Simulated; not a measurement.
# TaGe (sextet): PBE, BLYP, r2SCAN, B97M-V, PBE0, B3LYP over vertical spin and charge gaps, def2-QZVPP

How well do these functionals follow the top wave-function level for TaGe (sextet) over vertical spin and charge gaps?

Method: def2-QZVPP, all electrons in the functionals; program: unnamed code, Gaussian basis.

The runs, in order: PBE, BLYP, r2SCAN, B97M-V, PBE0, B3LYP, at charge 0, sextet; charge 0, quartet; charge 0, octet; charge 1, quintet; charge 1, septet.

10 further runs of the same task are left out: 10 set aside as unsound or not needed.

## 1. What is computed

The geometry is a PBE0/def2-TZVP stationary point (not a proven minimum). No spin-orbit coupling is included. Elements past krypton take def2 core potentials. The filled d shell of Ge may be among the frozen orbitals whatever the setting's name suggests; the logs give the count.

2 atoms, charge 0, spin multiplicity 6.

Atoms are counted from 1 here; the program's logs count them from 0.

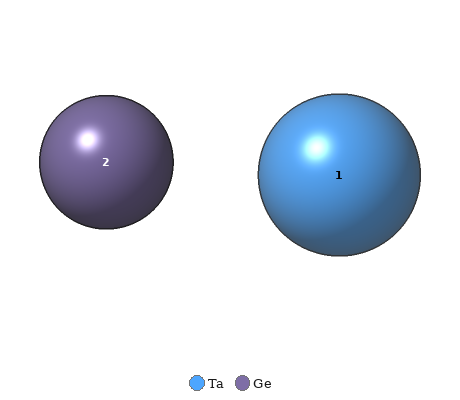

The structure; tantalum blue, germanium purple; atoms are numbered from 1 in the order of the file.

No dispersion term is added; B97M-V holds VV10 nonlocal correlation. B3LYP takes the VWN-RPA correlation.

The geometry shown and the zero of energy belong to the point charge 0, sextet. The yardstick, RCCSD(T), and other wave-function levels (R restricted, U unrestricted, valence and pair active spaces) come from earlier runs.

## 2. PBE, charge 0, sextet

File in.yaml:

```yaml
crystal:
  periodic: [false, false, false]
  atoms:
    - {symbol: Ta, position_ang: [0.000000, 0.000000, 0.000000]}
    - {symbol: Ge, position_ang: [0.000000, 0.000000, 2.504400]}
basis:
  gaussian: {orbitals: "def2-QZVPP.json"}
magnetization: {spin_polarized: true, initial_magnetization: 5}
hamiltonian: {xc: {name: PBE}}
output: {orbitals: {seedname: orbitals}}
```

Command:

```bash
$ dft run in.yaml --threads 2 --pin off --events-out ev --progress --plain --max-ram 24576MiB --backend cuda --devices 0, --max-vram 18GiB
```

Standard output, shortened:

```text
Functional definition: PBE
  name "PBE"
  cite "Perdew, Burke & Ernzerhof, Phys. Rev. Lett. 77, 3865 (1996) doi:10.1103/PhysRevLett.77.3865"
  parent pbe
[...]
891 factors; their error is unknown
[...]
mean field -58058.86597334 eV, -2133.6239708075 hartree, gradient 1.2e-5 eV, S^2 8.757648; 13 other end points of the search recorded, 0 dependent functions left out
reference -58058.86600746 eV, -2133.6239720613 hartree; 25, 20 occupied and 145, 150 virtual orbitals, 891 factors
Total energy: -58058.86600746 eV, -2133.6239720613 hartree
```

Run time: 19 s. Hardware: 1 × H100 (card shared with other runs) with 2 threads of AMD EPYC 7R13, shared host; peak host memory 0.86 GiB.

From the report: ⟨S²⟩ of the determinant 8.758 (pure sextet: 8.75).

## 3. PBE, charge 0, quartet

in.yaml, as its differences from that of step 2:

```diff
@@ -7,3 +7,3 @@
   gaussian: {orbitals: "def2-QZVPP.json"}
-magnetization: {spin_polarized: true, initial_magnetization: 5}
+magnetization: {spin_polarized: true, initial_magnetization: 3}
 hamiltonian: {xc: {name: PBE}}
```

Same command.

Standard output, shortened:

```text
Functional definition: PBE
  name "PBE"
  cite "Perdew, Burke & Ernzerhof, Phys. Rev. Lett. 77, 3865 (1996) doi:10.1103/PhysRevLett.77.3865"
  parent pbe
[...]
891 factors; their error is unknown
[...]
mean field -58058.93854884 eV, -2133.6266379077 hartree, gradient 3.3e-6 eV, S^2 3.824395; 11 other end points of the search recorded, 0 dependent functions left out
reference -58058.93858021 eV, -2133.6266390608 hartree; 24, 21 occupied and 146, 149 virtual orbitals, 891 factors
Total energy: -58058.93858021 eV, -2133.6266390608 hartree
```

Wall time 15 s (1 × H100 (card shared with other runs) with 2 threads of AMD EPYC 7R13, shared host); peak host memory 0.84 GiB.

From the report: ⟨S²⟩ of the determinant 3.824 (pure quartet: 3.75).

From charge 0, sextet: -0.073 eV.

## 4. PBE, charge 0, octet

in.yaml, as its differences from that of step 3:

```diff
@@ -7,3 +7,3 @@
   gaussian: {orbitals: "def2-QZVPP.json"}
-magnetization: {spin_polarized: true, initial_magnetization: 3}
+magnetization: {spin_polarized: true, initial_magnetization: 7}
 hamiltonian: {xc: {name: PBE}}
```

Same command.

Standard output, shortened:

```text
Functional definition: PBE
  name "PBE"
  cite "Perdew, Burke & Ernzerhof, Phys. Rev. Lett. 77, 3865 (1996) doi:10.1103/PhysRevLett.77.3865"
  parent pbe
[...]
891 factors; their error is unknown
[...]
mean field -58057.21508580 eV, -2133.5633018095 hartree, gradient 1.1e-5 eV, S^2 15.751764; 13 other end points of the search recorded, 0 dependent functions left out
reference -58057.21512393 eV, -2133.5633032108 hartree; 26, 19 occupied and 144, 151 virtual orbitals, 891 factors
Total energy: -58057.21512393 eV, -2133.5633032108 hartree
```

Wall time 23 s (1 × H100 (card shared with other runs) with 2 threads of AMD EPYC 7R13, shared host); peak host memory 0.82 GiB.

From the report: ⟨S²⟩ of the determinant 15.752 (pure octet: 15.75).

From charge 0, sextet: +1.651 eV.

## 5. PBE, charge 1, quintet

in.yaml, as its differences from that of step 4:

```diff
@@ -7,3 +7,4 @@
   gaussian: {orbitals: "def2-QZVPP.json"}
-magnetization: {spin_polarized: true, initial_magnetization: 7}
+total_charge: 1
+magnetization: {spin_polarized: true, initial_magnetization: 4}
 hamiltonian: {xc: {name: PBE}}
```

Same command.

Standard output, shortened:

```text
Functional definition: PBE
  name "PBE"
  cite "Perdew, Burke & Ernzerhof, Phys. Rev. Lett. 77, 3865 (1996) doi:10.1103/PhysRevLett.77.3865"
  parent pbe
[...]
891 factors; their error is unknown
[...]
mean field -58052.09939739 eV, -2133.3753037280 hartree, gradient 5.8e-6 eV, S^2 6.006919; 16 other end points of the search recorded, 0 dependent functions left out
reference -58052.09943426 eV, -2133.3753050829 hartree; 24, 20 occupied and 146, 150 virtual orbitals, 891 factors
Total energy: -58052.09943426 eV, -2133.3753050829 hartree
```

Wall time 18 s (1 × H100 (card shared with other runs) with 2 threads of AMD EPYC 7R13, shared host); peak host memory 0.86 GiB.

From the report: ⟨S²⟩ of the determinant 6.007 (pure quintet: 6.00).

From charge 0, sextet: +6.767 eV.

## 6. PBE, charge 1, septet

in.yaml, as its differences from that of step 5:

```diff
@@ -8,3 +8,3 @@
 total_charge: 1
-magnetization: {spin_polarized: true, initial_magnetization: 4}
+magnetization: {spin_polarized: true, initial_magnetization: 6}
 hamiltonian: {xc: {name: PBE}}
```

The command is unchanged.

Standard output, shortened:

```text
Functional definition: PBE
  name "PBE"
  cite "Perdew, Burke & Ernzerhof, Phys. Rev. Lett. 77, 3865 (1996) doi:10.1103/PhysRevLett.77.3865"
  parent pbe
[...]
891 factors; their error is unknown
[...]
mean field -58051.42026867 eV, -2133.3503462078 hartree, gradient 6.8e-6 eV, S^2 12.001731; 11 other end points of the search recorded, 0 dependent functions left out
reference -58051.42031269 eV, -2133.3503478254 hartree; 25, 19 occupied and 145, 151 virtual orbitals, 891 factors
Total energy: -58051.42031269 eV, -2133.3503478254 hartree
```

Run time: 25 s. Hardware: 1 × H100 (card shared with other runs) with 2 threads of AMD EPYC 7R13, shared host; peak host memory 0.84 GiB.

From the report: ⟨S²⟩ of the determinant 12.002 (pure septet: 12.00).

From charge 0, sextet: +7.446 eV.

## 7. BLYP, charge 0, sextet

File in.yaml:

```yaml
crystal:
  periodic: [false, false, false]
  atoms:
    - {symbol: Ta, position_ang: [0.000000, 0.000000, 0.000000]}
    - {symbol: Ge, position_ang: [0.000000, 0.000000, 2.504400]}
basis:
  gaussian: {orbitals: "def2-QZVPP.json"}
magnetization: {spin_polarized: true, initial_magnetization: 5}
hamiltonian: {xc: {name: BLYP}}
```

Launched as before.

Standard output, shortened:

```text
Functional definition: BLYP
  name "BLYP"
  cite "Becke, Phys. Rev. A 38, 3098 (1988) doi:10.1103/PhysRevA.38.3098"
  cite "Lee, Yang & Parr, Phys. Rev. B 37, 785 (1988) doi:10.1103/PhysRevB.37.785"
[...]
891 factors; their error is unknown
[...]
mean field -58067.77431981 eV, -2133.9513465019 hartree, gradient 9.0e-6 eV, S^2 8.756142; 11 other end points of the search recorded, 0 dependent functions left out
reference -58067.77455434 eV, -2133.9513551207 hartree; 25, 20 occupied and 145, 150 virtual orbitals, 891 factors
Total energy: -58067.77455434 eV, -2133.9513551207 hartree
```

Wall time 19 s (1 × H100 (card shared with other runs) with 2 threads of AMD EPYC 7R13, shared host); peak host memory 0.85 GiB.

From the report: ⟨S²⟩ of the determinant 8.756 (pure sextet: 8.75).

## 8. BLYP, charge 0, quartet

in.yaml, as its differences from that of step 7:

```diff
@@ -7,3 +7,3 @@
   gaussian: {orbitals: "def2-QZVPP.json"}
-magnetization: {spin_polarized: true, initial_magnetization: 5}
+magnetization: {spin_polarized: true, initial_magnetization: 3}
 hamiltonian: {xc: {name: BLYP}}
```

Same command.

Standard output, shortened:

```text
Functional definition: BLYP
  name "BLYP"
  cite "Becke, Phys. Rev. A 38, 3098 (1988) doi:10.1103/PhysRevA.38.3098"
  cite "Lee, Yang & Parr, Phys. Rev. B 37, 785 (1988) doi:10.1103/PhysRevB.37.785"
[...]
891 factors; their error is unknown
[...]
mean field -58068.10229642 eV, -2133.9633994201 hartree, gradient 3.1e-6 eV, S^2 3.796139; 13 other end points of the search recorded, 0 dependent functions left out
reference -58068.10252900 eV, -2133.9634079673 hartree; 24, 21 occupied and 146, 149 virtual orbitals, 891 factors
Total energy: -58068.10252900 eV, -2133.9634079673 hartree
```

Run time: 17 s. Hardware: 1 × H100 (card shared with other runs) with 2 threads of AMD EPYC 7R13, shared host; peak host memory 0.83 GiB.

From the report: ⟨S²⟩ of the determinant 3.796 (pure quartet: 3.75).

From charge 0, sextet: -0.328 eV.

## 9. BLYP, charge 0, octet

in.yaml, as its differences from that of step 8:

```diff
@@ -7,3 +7,3 @@
   gaussian: {orbitals: "def2-QZVPP.json"}
-magnetization: {spin_polarized: true, initial_magnetization: 3}
+magnetization: {spin_polarized: true, initial_magnetization: 7}
 hamiltonian: {xc: {name: BLYP}}
```

Launched as before.

Standard output, shortened:

```text
Functional definition: BLYP
  name "BLYP"
  cite "Becke, Phys. Rev. A 38, 3098 (1988) doi:10.1103/PhysRevA.38.3098"
  cite "Lee, Yang & Parr, Phys. Rev. B 37, 785 (1988) doi:10.1103/PhysRevB.37.785"
[...]
891 factors; their error is unknown
[...]
mean field -58065.79064975 eV, -2133.8784479718 hartree, gradient 1.1e-5 eV, S^2 15.750962; 13 other end points of the search recorded, 0 dependent functions left out
reference -58065.79089258 eV, -2133.8784568956 hartree; 26, 19 occupied and 144, 151 virtual orbitals, 891 factors
Total energy: -58065.79089258 eV, -2133.8784568956 hartree
```

Wall time 26 s (1 × H100 (card shared with other runs) with 2 threads of AMD EPYC 7R13, shared host); peak host memory 0.82 GiB.

From the report: ⟨S²⟩ of the determinant 15.751 (pure octet: 15.75).

From charge 0, sextet: +1.984 eV.

## 10. BLYP, charge 1, quintet

in.yaml, as its differences from that of step 9:

```diff
@@ -7,3 +7,4 @@
   gaussian: {orbitals: "def2-QZVPP.json"}
-magnetization: {spin_polarized: true, initial_magnetization: 7}
+total_charge: 1
+magnetization: {spin_polarized: true, initial_magnetization: 4}
 hamiltonian: {xc: {name: BLYP}}
```

The command is unchanged.

Standard output, shortened:

```text
Functional definition: BLYP
  name "BLYP"
  cite "Becke, Phys. Rev. A 38, 3098 (1988) doi:10.1103/PhysRevA.38.3098"
  cite "Lee, Yang & Parr, Phys. Rev. B 37, 785 (1988) doi:10.1103/PhysRevB.37.785"
[...]
891 factors; their error is unknown
[...]
mean field -58061.30313742 eV, -2133.7135349353 hartree, gradient 1.7e-5 eV, S^2 6.003837; 11 other end points of the search recorded, 0 dependent functions left out
reference -58061.30339015 eV, -2133.7135442232 hartree; 24, 20 occupied and 146, 150 virtual orbitals, 891 factors
Total energy: -58061.30339015 eV, -2133.7135442232 hartree
```

Run time: 32 s. Hardware: 1 × H100 (card shared with other runs) with 2 threads of AMD EPYC 7R13, shared host; peak host memory 0.84 GiB.

From the report: ⟨S²⟩ of the determinant 6.004 (pure quintet: 6.00).

From charge 0, sextet: +6.471 eV.

## 11. BLYP, charge 1, septet

in.yaml, as its differences from that of step 10:

```diff
@@ -8,3 +8,3 @@
 total_charge: 1
-magnetization: {spin_polarized: true, initial_magnetization: 4}
+magnetization: {spin_polarized: true, initial_magnetization: 6}
 hamiltonian: {xc: {name: BLYP}}
```

The command is unchanged.

Standard output, shortened:

```text
Functional definition: BLYP
  name "BLYP"
  cite "Becke, Phys. Rev. A 38, 3098 (1988) doi:10.1103/PhysRevA.38.3098"
  cite "Lee, Yang & Parr, Phys. Rev. B 37, 785 (1988) doi:10.1103/PhysRevB.37.785"
[...]
891 factors; their error is unknown
[...]
mean field -58060.25383692 eV, -2133.6749738532 hartree, gradient 3.3e-6 eV, S^2 12.000974; 12 other end points of the search recorded, 0 dependent functions left out
reference -58060.25409804 eV, -2133.6749834493 hartree; 25, 19 occupied and 145, 151 virtual orbitals, 891 factors
Total energy: -58060.25409804 eV, -2133.6749834493 hartree
```

It took 16 s on 1 × H100 (card shared with other runs) with 2 threads of AMD EPYC 7R13, shared host; peak host memory 0.84 GiB.

From the report: ⟨S²⟩ of the determinant 12.001 (pure septet: 12.00).

From charge 0, sextet: +7.520 eV.

## 12. r2SCAN, charge 0, sextet

File in.yaml:

```yaml
crystal:
  periodic: [false, false, false]
  atoms:
    - {symbol: Ta, position_ang: [0.000000, 0.000000, 0.000000]}
    - {symbol: Ge, position_ang: [0.000000, 0.000000, 2.504400]}
basis:
  gaussian: {orbitals: "def2-QZVPP.json"}
magnetization: {spin_polarized: true, initial_magnetization: 5}
hamiltonian: {xc: {name: r2SCAN}}
```

Same command.

Standard output, shortened:

```text
Functional definition: r2SCAN
  name "r2SCAN"
  cite "Furness, Kaplan, Ning, Perdew & Sun, J. Phys. Chem. Lett. 11, 8208 (2020) doi:10.1021/acs.jpclett.0c02405"
  cite "Furness, Kaplan, Ning, Perdew & Sun, J. Phys. Chem. Lett. 11, 9248 (2020) doi:10.1021/acs.jpclett.0c03077"
  parent r2scan
[...]
891 factors; their error is unknown
[...]
mean field -58066.89315349 eV, -2133.9189642370 hartree, gradient 6.6e-6 eV, S^2 8.770007; 11 other end points of the search recorded, 0 dependent functions left out
reference -58066.89317310 eV, -2133.9189649576 hartree; 25, 20 occupied and 145, 150 virtual orbitals, 891 factors
Total energy: -58066.89317310 eV, -2133.9189649576 hartree
```

It took 22 s on 1 × H100 (card shared with other runs) with 2 threads of AMD EPYC 7R13, shared host; peak host memory 0.88 GiB.

From the report: ⟨S²⟩ of the determinant 8.770 (pure sextet: 8.75).

## 13. r2SCAN, charge 0, quartet

in.yaml, as its differences from that of step 12:

```diff
@@ -7,3 +7,3 @@
   gaussian: {orbitals: "def2-QZVPP.json"}
-magnetization: {spin_polarized: true, initial_magnetization: 5}
+magnetization: {spin_polarized: true, initial_magnetization: 3}
 hamiltonian: {xc: {name: r2SCAN}}
```

Same command.

Standard output, shortened:

```text
Functional definition: r2SCAN
  name "r2SCAN"
  cite "Furness, Kaplan, Ning, Perdew & Sun, J. Phys. Chem. Lett. 11, 8208 (2020) doi:10.1021/acs.jpclett.0c02405"
  cite "Furness, Kaplan, Ning, Perdew & Sun, J. Phys. Chem. Lett. 11, 9248 (2020) doi:10.1021/acs.jpclett.0c03077"
  parent r2scan
[...]
891 factors; their error is unknown
[...]
mean field -58066.87419126 eV, -2133.9182673877 hartree, gradient 4.5e-6 eV, S^2 4.016439; 21 other end points of the search recorded, 0 dependent functions left out
reference -58066.87421014 eV, -2133.9182680815 hartree; 24, 21 occupied and 146, 149 virtual orbitals, 891 factors
Total energy: -58066.87421014 eV, -2133.9182680815 hartree
```

It took 20 s on 1 × H100 (card shared with other runs) with 2 threads of AMD EPYC 7R13, shared host; peak host memory 0.88 GiB.

From the report: ⟨S²⟩ of the determinant 4.016 (pure quartet: 3.75).

From charge 0, sextet: +0.019 eV.

## 14. r2SCAN, charge 0, octet

in.yaml, as its differences from that of step 13:

```diff
@@ -7,3 +7,3 @@
   gaussian: {orbitals: "def2-QZVPP.json"}
-magnetization: {spin_polarized: true, initial_magnetization: 3}
+magnetization: {spin_polarized: true, initial_magnetization: 7}
 hamiltonian: {xc: {name: r2SCAN}}
```

The command is unchanged.

Standard output, shortened:

```text
Functional definition: r2SCAN
  name "r2SCAN"
  cite "Furness, Kaplan, Ning, Perdew & Sun, J. Phys. Chem. Lett. 11, 8208 (2020) doi:10.1021/acs.jpclett.0c02405"
  cite "Furness, Kaplan, Ning, Perdew & Sun, J. Phys. Chem. Lett. 11, 9248 (2020) doi:10.1021/acs.jpclett.0c03077"
  parent r2scan
[...]
891 factors; their error is unknown
[...]
mean field -58065.64412887 eV, -2133.8730634287 hartree, gradient 6.2e-6 eV, S^2 15.754203; 16 other end points of the search recorded, 0 dependent functions left out
reference -58065.64414643 eV, -2133.8730640741 hartree; 26, 19 occupied and 144, 151 virtual orbitals, 891 factors
Total energy: -58065.64414643 eV, -2133.8730640741 hartree
```

Wall time 24 s (1 × H100 (card shared with other runs) with 2 threads of AMD EPYC 7R13, shared host); peak host memory 0.89 GiB.

From the report: ⟨S²⟩ of the determinant 15.754 (pure octet: 15.75).

From charge 0, sextet: +1.249 eV.

## 15. r2SCAN, charge 1, quintet

in.yaml, as its differences from that of step 14:

```diff
@@ -7,3 +7,4 @@
   gaussian: {orbitals: "def2-QZVPP.json"}
-magnetization: {spin_polarized: true, initial_magnetization: 7}
+total_charge: 1
+magnetization: {spin_polarized: true, initial_magnetization: 4}
 hamiltonian: {xc: {name: r2SCAN}}
```

Same command.

Standard output, shortened:

```text
Functional definition: r2SCAN
  name "r2SCAN"
  cite "Furness, Kaplan, Ning, Perdew & Sun, J. Phys. Chem. Lett. 11, 8208 (2020) doi:10.1021/acs.jpclett.0c02405"
  cite "Furness, Kaplan, Ning, Perdew & Sun, J. Phys. Chem. Lett. 11, 9248 (2020) doi:10.1021/acs.jpclett.0c03077"
  parent r2scan
[...]
891 factors; their error is unknown
[...]
mean field -58060.09624619 eV, -2133.6691825010 hartree, gradient 3.9e-6 eV, S^2 6.015224; 10 other end points of the search recorded, 0 dependent functions left out
reference -58060.09626166 eV, -2133.6691830693 hartree; 24, 20 occupied and 146, 150 virtual orbitals, 891 factors
Total energy: -58060.09626166 eV, -2133.6691830693 hartree
```

It took 30 s on 1 × H100 (card shared with other runs) with 2 threads of AMD EPYC 7R13, shared host; peak host memory 0.88 GiB.

From the report: ⟨S²⟩ of the determinant 6.015 (pure quintet: 6.00).

From charge 0, sextet: +6.797 eV.

## 16. r2SCAN, charge 1, septet

in.yaml, as its differences from that of step 15:

```diff
@@ -8,3 +8,3 @@
 total_charge: 1
-magnetization: {spin_polarized: true, initial_magnetization: 4}
+magnetization: {spin_polarized: true, initial_magnetization: 6}
 hamiltonian: {xc: {name: r2SCAN}}
```

Same command.

Standard output, shortened:

```text
Functional definition: r2SCAN
  name "r2SCAN"
  cite "Furness, Kaplan, Ning, Perdew & Sun, J. Phys. Chem. Lett. 11, 8208 (2020) doi:10.1021/acs.jpclett.0c02405"
  cite "Furness, Kaplan, Ning, Perdew & Sun, J. Phys. Chem. Lett. 11, 9248 (2020) doi:10.1021/acs.jpclett.0c03077"
  parent r2scan
[...]
891 factors; their error is unknown
[...]
mean field -58059.71600982 eV, -2133.6552090720 hartree, gradient 4.5e-6 eV, S^2 12.004736; 8 other end points of the search recorded, 0 dependent functions left out
reference -58059.71602571 eV, -2133.6552096557 hartree; 25, 19 occupied and 145, 151 virtual orbitals, 891 factors
Total energy: -58059.71602571 eV, -2133.6552096557 hartree
```

Run time: 8.5 s. Hardware: 1 × H100 (card shared with other runs) with 2 threads of AMD EPYC 7R13, shared host; peak host memory 0.88 GiB.

From the report: ⟨S²⟩ of the determinant 12.005 (pure septet: 12.00).

From charge 0, sextet: +7.177 eV.

## 17. B97M-V, charge 0, sextet

File in.yaml:

```yaml
crystal:
  periodic: [false, false, false]
  atoms:
    - {symbol: Ta, position_ang: [0.000000, 0.000000, 0.000000]}
    - {symbol: Ge, position_ang: [0.000000, 0.000000, 2.504400]}
basis:
  gaussian: {orbitals: "def2-QZVPP.json"}
magnetization: {spin_polarized: true, initial_magnetization: 5}
hamiltonian: {xc: {name: B97M-V}}
```

Same command.

Standard output, shortened:

```text
Functional definition: B97M-V
  name "B97M-V"
  cite "Mardirossian & Head-Gordon, J. Chem. Phys. 142, 074111 (2015) doi:10.1063/1.4907719"
  cite "Becke, J. Chem. Phys. 107, 8554 (1997) doi:10.1063/1.475007"
  cite "Vydrov & Van Voorhis, J. Chem. Phys. 133, 244103 (2010) doi:10.1063/1.3521275"
  # Of w^i u^j: cxij and so on, Table III.
[...]
  gx(w, u) = cx00 + cx01*u + cx02*u^2 + (cx10 + cx11*u)*w
[...]
  gos(w, u) = cos00 + cos01*u + cos03*u^3 + cos10*w + cos32*w^3*u^2
[...]
      + integral(e_c_pw_mod_opposite_spin*gos(b97_w_opposite, b97_u_opposite)) + vv10(b, c)
891 factors; their error is unknown
[...]
mean field -58055.49808510 eV, -2133.5002031974 hartree, gradient 1.9e-6 eV, S^2 8.761760; 9 other end points of the search recorded, 0 dependent functions left out
reference -58055.49813440 eV, -2133.5002050094 hartree; 25, 20 occupied and 145, 150 virtual orbitals, 891 factors
Total energy: -58055.49813440 eV, -2133.5002050094 hartree
```

It took 32 s on 1 × H100 (card shared with other runs) with 2 threads of AMD EPYC 7R13, shared host; peak host memory 0.99 GiB.

From the report: ⟨S²⟩ of the determinant 8.762 (pure sextet: 8.75).

## 18. B97M-V, charge 0, quartet

in.yaml, as its differences from that of step 17:

```diff
@@ -7,3 +7,3 @@
   gaussian: {orbitals: "def2-QZVPP.json"}
-magnetization: {spin_polarized: true, initial_magnetization: 5}
+magnetization: {spin_polarized: true, initial_magnetization: 3}
 hamiltonian: {xc: {name: B97M-V}}
```

Same command.

Standard output, shortened:

```text
Functional definition: B97M-V
  name "B97M-V"
  cite "Mardirossian & Head-Gordon, J. Chem. Phys. 142, 074111 (2015) doi:10.1063/1.4907719"
  cite "Becke, J. Chem. Phys. 107, 8554 (1997) doi:10.1063/1.475007"
  cite "Vydrov & Van Voorhis, J. Chem. Phys. 133, 244103 (2010) doi:10.1063/1.3521275"
  # Of w^i u^j: cxij and so on, Table III.
[...]
  gx(w, u) = cx00 + cx01*u + cx02*u^2 + (cx10 + cx11*u)*w
[...]
  gos(w, u) = cos00 + cos01*u + cos03*u^3 + cos10*w + cos32*w^3*u^2
[...]
      + integral(e_c_pw_mod_opposite_spin*gos(b97_w_opposite, b97_u_opposite)) + vv10(b, c)
891 factors; their error is unknown
[...]
mean field -58055.58250732 eV, -2133.5033056570 hartree, gradient 5.8e-6 eV, S^2 3.985487; 16 other end points of the search recorded, 0 dependent functions left out
reference -58055.58255336 eV, -2133.5033073487 hartree; 24, 21 occupied and 146, 149 virtual orbitals, 891 factors
Total energy: -58055.58255336 eV, -2133.5033073487 hartree
```

Wall time 17 s (1 × H100 (card shared with other runs) with 2 threads of AMD EPYC 7R13, shared host); peak host memory 0.99 GiB.

From the report: ⟨S²⟩ of the determinant 3.985 (pure quartet: 3.75).

From charge 0, sextet: -0.084 eV.

(Continued in part 2 of 2.)
